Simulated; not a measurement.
# Cs2CdCl4: optical spectrum from first principles, part 2 of 2

Wanted: where Cs2CdCl4 starts to absorb, how strongly, and its refractive index.

DFT, PBEsol, plane-wave PAW, default files, scalar-relativistic, independent-particle optical response without local fields.

So far. Step 2 (Ground state and bands): There is a gap, 3.26 eV on the path, so no carriers' term is needed. The cell is left with a pressure of 0.0 GPa and forces up to 0.37 eV/Å, as it stands unrelaxed at this level.

## 3. Spectrum (continued)

The Re ε by photon energy:

| photon energy (eV) | E ∥ x or y | E ∥ z |
| --- | --- | --- |
| 0 | 3.27 | 3.28 |
| 1 | 3.30 | 3.32 |
| 2 | 3.43 | 3.44 |
| 3 | 3.71 | 3.69 |
| 4 | 4.75 | 4.58 |
| 5 | 3.94 | 4.28 |
| 6 | 4.92 | 5.69 |
| 7 | 3.78 | 4.08 |
| 8 | 3.51 | 2.12 |
| 9 | 1.79 | 1.60 |
| 10 | 1.41 | 1.38 |
| 11 | 2.06 | 1.75 |
| 12 | 1.68 | 2.03 |
| 13 | 1.65 | 1.02 |
| 14 | 0.237 | 0.221 |

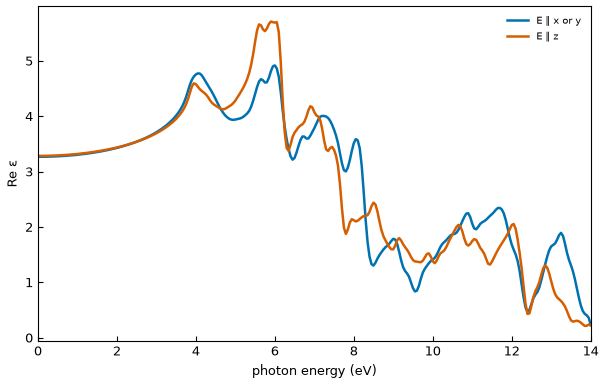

Re ε, plotted against photon energy.

Values under 1 per cm are given as 1. Table of absorption coefficient by photon energy:

| photon energy (eV) | E ∥ x or y (1/cm) | E ∥ z (1/cm) |
| --- | --- | --- |
| 0 | 1 | 1 |
| 1 | 1 | 1 |
| 2 | 1 | 1 |
| 3 | 1 | 1 |
| 4 | 46433 | 45087 |
| 5 | 1.6e5 | 84110 |
| 6 | 3.0e5 | 3.5e5 |
| 7 | 3.9e5 | 5.3e5 |
| 8 | 6.5e5 | 7.6e5 |
| 9 | 8.3e5 | 8.5e5 |
| 10 | 7.0e5 | 8.7e5 |
| 11 | 8.3e5 | 9.2e5 |
| 12 | 1.3e6 | 1.0e6 |
| 13 | 1.1e6 | 1.4e6 |
| 14 | 1.9e6 | 1.7e6 |

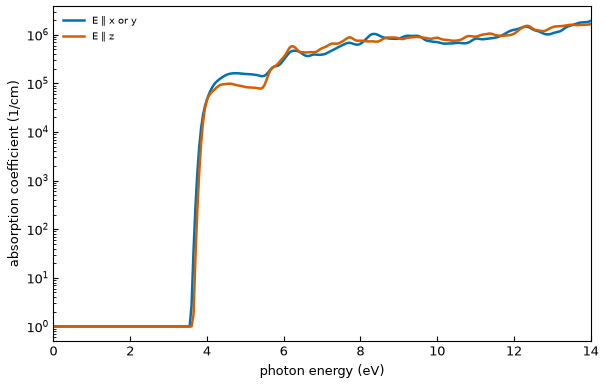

Absorption coefficient against photon energy.

The reflectivity at normal incidence has structure finer than the step of the table below, so its rows give means over 1 eV, whole bins alone (the curve runs from 0 to 14 eV). Peaks (eV: height): E ∥ x or y 6.2: 18.1, 8.3: 23.3, 9.2: 17.8, 12.3: 21.6; E ∥ z 6.2: 21.8, 7.7: 21.6, 8.7: 17.9, 11.3: 15.4, 12.3: 22.6.

Reflectivity at normal incidence against photon energy; means over each step:

```csv
photon energy (eV),E ∥ x or y (%),E ∥ z (%)
1,8.44,8.49
2,8.94,8.97
3,10.1,10.0
4,13.2,12.5
5,12.6,13.0
6,15.8,18.4
7,14.9,17.5
8,19.3,17.6
9,16.9,16.5
10,11.0,13.1
11,11.5,14.0
12,17.9,16.6
13,15.2,18.6
```

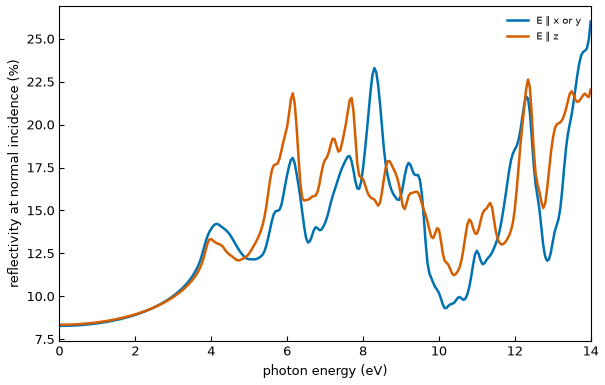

Reflectivity at normal incidence against photon energy.

The loss function −Im 1/ε at q → 0 has structure finer than the step of the table below, so its rows give means over 1 eV, whole bins alone (the curve runs from 0 to 14 eV). Peaks (eV: height): E ∥ x or y 9.7: 0.392, 12.7: 0.382; E ∥ z 10.1: 0.320, 11.5: 0.309, 12.5: 0.354, 13.9: 0.351.

Table of loss function −Im 1/ε at q → 0 by energy loss; means over each step:

```csv
energy loss (eV),E ∥ x or y,E ∥ z
3,0,0
4,0.0258,0.0214
5,0.0690,0.0371
6,0.0935,0.0837
7,0.122,0.128
8,0.164,0.203
9,0.268,0.245
10,0.331,0.299
11,0.241,0.267
12,0.248,0.267
13,0.299,0.312
```

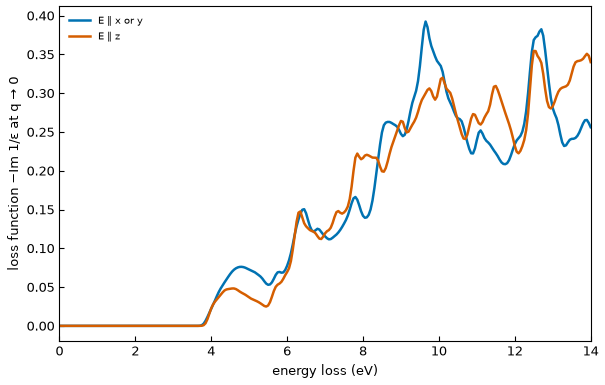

Loss function −Im 1/ε at q → 0, plotted against energy loss.

Optical constants at common wavelengths, from n + ik = √ε:

| wavelength (nm) | n xy | k xy | R (%) xy | 1/α xy | n z | k z | R (%) z | 1/α z |
| --- | --- | --- | --- | --- | --- | --- | --- | --- |
| 1550 | 1.81 | 0.000 | 8.4 | over 1 mm | 1.82 | 0.000 | 8.4 | over 1 mm |
| 1064 | 1.82 | 0.000 | 8.5 | over 1 mm | 1.83 | 0.000 | 8.5 | over 1 mm |
| 800 | 1.83 | 0.000 | 8.6 | over 1 mm | 1.84 | 0.000 | 8.7 | over 1 mm |
| 633 | 1.85 | 0.000 | 8.9 | over 1 mm | 1.85 | 0.000 | 8.9 | over 1 mm |
| 405 | 1.93 | 0.000 | 10.1 | over 1 mm | 1.93 | 0.000 | 10.0 | over 1 mm |
| 365 | 1.98 | 0.000 | 10.8 | over 1 mm | 1.97 | 0.000 | 10.7 | over 1 mm |
| 193 | 1.92 | 0.672 | 14.5 | 23 nm | 2.01 | 0.689 | 15.6 | 22 nm |

Rows near the edge hang on the gap, which this functional as a rule makes too small, and phonon-assisted absorption is left out.

A film 1 µm thick would pass 83 % of daylight and look colourless in transmission (x = 0.314, y = 0.330).

The f-sum over the summed bands holds 43.3 of the cell's 66 electrons outside the frozen cores, 20 of which lie in bands more than 12 eV below the Fermi level, whose transitions come at higher energies. Up to 14 eV the strength has a mean oscillator energy of 9.1 eV, and these transitions give 81 % of ε∞ − 1 along x; the rest comes from higher ones.

## 4. Results

* gap on the path: 3.26 eV
* least direct gap on the path: 3.85 eV
* electronic dielectric constant ε∞, mean over x, y and z (by symmetry where fewer were run) (independent particles): 3.27
* absorption onset, first axis (α over 10⁴ cm⁻¹, or the direct gap if that lies higher): 3.85 eV
* main peak of Im epsilon, first axis: 8.27 eV

**Reading.** At this level (PBEsol, independent particles) Cs2CdCl4 has a mean ε∞ = 3.27 and n = 1.81 at 1550 nm (E ∥ x); absorption sets in near 3.9 eV, and Im ε peaks at 8.3 eV (E ∥ x). The gap is indirect (3.26 eV), so absorption without phonons can begin only at the direct gap of 3.85 eV. Absorption passes 10⁴ cm⁻¹ from the direct gap on, 3.85 eV, in the ultraviolet, so the visible is passed. Distinct maxima of Im ε, read by a parabola through the highest points, lie at 7.65 eV (3.5), 8.27 eV (4.7), 9.16 eV (3.2) and 12.21 eV (3.6) for E ∥ x or y. The static values by axis are 3.27 (xy), 3.28 (z). The f-sum over the summed bands holds 43.3 of the cell's 66 electrons outside the frozen cores, 20 of which lie in bands more than 12 eV below the Fermi level, whose transitions come at higher energies. Up to 14 eV the strength has a mean oscillator energy of 9.1 eV, and these transitions give 81 % of ε∞ − 1 along x; the rest comes from higher ones. A film 1 µm thick would pass 83 % of daylight and look colourless in transmission (x = 0.314, y = 0.330). Excitons and phonon-assisted transitions are missing, and so are local fields; PBEsol gaps are as a rule too small, which pulls the onset down and ε∞ up. In the base run ε includes the program's bounded estimate of what the bands above those summed add. Spin-orbit coupling is left out although heavy atoms are present.

What the underlying runs cost (PBEsol, Cs2CdCl4, 7 atoms, k-mesh 7×7×7, cutoff 420 eV), all on 4 threads of Intel Xeon at 2.50GHz (Skylake/Cascade Lake), shared host:

| run | dense mesh | wall time |
| --- | --- | --- |
| SCF and bands | – | 25 s |
| SCF and optical response | 6×6×6 | 2.7 min |

[Logs are printed without paths, hosts, clocks, repeated set-up lines and the standing remarks that a program may print on its own settings, such as how far it seeks lower states.]

[Hosts, paths, dates, database ids (printed as entryN), source tags and the programs' standing remarks are cut or masked in the printed files.]
